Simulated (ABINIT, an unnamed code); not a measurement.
## SnAs: vibrational entropy S against temperature, fitted and tested on a withheld row

The database entry behind the starting cell differs from later determinations by our own check (an axis about 0.7 % short against later determinations), so it need not match the best structure at ambient conditions.

System: SnAs, 1 Sn and 1 As in the cell, space group Fm-3m. Cell as run: a = 4.110, b = 4.110, c = 4.110 Å, angles 60.0, 60.0, 60.0°, 2 atoms.

Method: DFT PBE, scalar-relativistic, plane waves, PseudoDojo norm-conserving pseudopotentials (ABINIT 10.8.3). Settings shared by all rows: cutoff 38 Ha, 8×8×8 k-mesh, nonlocal form Legendre, Gaussian occupations, smearing width 0.01 Ha, 2×2×2 q-mesh, DOS mesh 13×13×13. The base run prints -0.77 GPa, mostly the error of a finite basis; the relaxation, with a smoothed and higher cutoff, had brought the cell to rest. ABINIT PseudoDojo and the unnamed code, library NC differ by 0.7 cm⁻¹ in the root mean square and by 1.1 cm⁻¹ at most, 0.8 % of the highest mode compared (acoustic modes at Γ left out; ABINIT's values are those before the sum rule); the two use different potentials, and the cell was not relaxed for the second set. These are harmonic frequencies at zero temperature: anharmonic shifts and linewidths and thermal expansion are left out. The cutoff lies under the value recommended for these files.

Harmonic thermodynamic functions per atom, summed over the density of states scaled to three modes an atom; melting is ignored.

The table, with one value held back:

```
temperature (K)  vibrational entropy S (J/mol-atom/K)
              0                                  0.00
             50                                  6.85
            100                                 19.15
            200                                 34.91
            300                                 44.73
            400                                 51.80
            500                                 57.32
            600                                 61.84
            700                                 65.67
            800                                 68.99
            900                                 71.92
           1000                                     ?
```

Q: Fit the rows given and predict the vibrational entropy S at temperature = 1000 K.

**Law.** At high temperature the harmonic entropy is S = 3R [ln(T/θ₀) + 1] + b/T², with kθ₀ the geometric mean of ħω, so S − 3R ln T is a straight line in 1/T² (3R = 24.943 J/(mol K), T in K). Only rows from 300 K up are used. In symbols, S − 3R ln T = c0 + c1 (10⁴/T²), with vibrational entropy S in J/mol-atom/K.

**Fit.** Least squares on 7 rows: the means are 0.0413953 for 10⁴/T² and -97.6917 for S − 3R ln T; the sums about the means are Sxx = 0.00744136 and Sxy = 0.0159866. So c1 = Sxy/Sxx = 2.1483 and c0 = -97.6917 − c1 × 0.0413953 = -97.7806.

```
temperature (K)    10⁴/T²  S − 3R ln T  computed     fit  computed − fit
            300   0.11111     -97.5417     44.73  44.730           0.000
            400    0.0625     -97.6475     51.80  51.801          -0.001
            500      0.04     -97.6935     57.32  57.319           0.001
            600  0.027778     -97.7212     61.84  61.840           0.000
            700  0.020408     -97.7362     65.67  65.669           0.001
            800  0.015625     -97.7469     68.99  68.990           0.000
            900  0.012346     -97.7549     71.92  71.921          -0.001
```

The intercept is 3R (1 − ln θ₀), so θ₀ = exp(1 − c0/3R) = 137 K, or 95.2 cm⁻¹.

**Prediction.** At temperature = 1000 K, 10⁴/T² = 0.01, the fit gives S − 3R ln T = -97.7591, so the law predicts 74.544 J/mol-atom/K. The computed value is 74.54 J/mol-atom/K, within one unit of its last digit of the prediction. The row lies beyond the fitted rows, so this is an extrapolation.

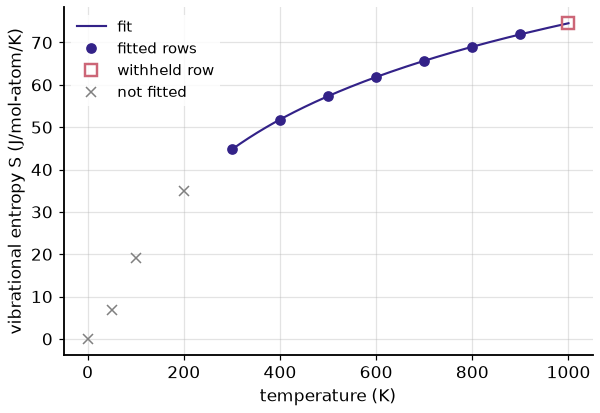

The rows, the fitted law and the withheld row.

Wall times in the study that this comes from, which may hold more runs than are used here (ABINIT, PBE, SnAs, 2 atoms, k-mesh 8×8×8, cutoff 38 Ha), on shared hosts:

| run | q-mesh | hardware | wall time |
| --- | --- | --- | --- |
| single point | – | 16 MPI ranks of Arm Neoverse N1 | 19 s |
| phonons by linear response | 2×2×2 | 16 MPI ranks of Arm Neoverse N1 | 16 min |
| phonon density of states | 2×2×2 | 1 thread of Arm Neoverse N1 | 0.68 s |

Each time is that of one step. Some steps read the files of earlier runs, which need not all be listed here.

[Host names and launcher messages were left out of these logs when they were recorded.]

[Logs are printed without paths, hosts, clocks, repeated set-up lines and the standing remarks that a program may print on its own settings, such as how far it seeks lower states.]

[Hosts, paths, dates, database ids (printed as entryN), source tags and the programs' standing remarks are cut or masked in the printed files.]
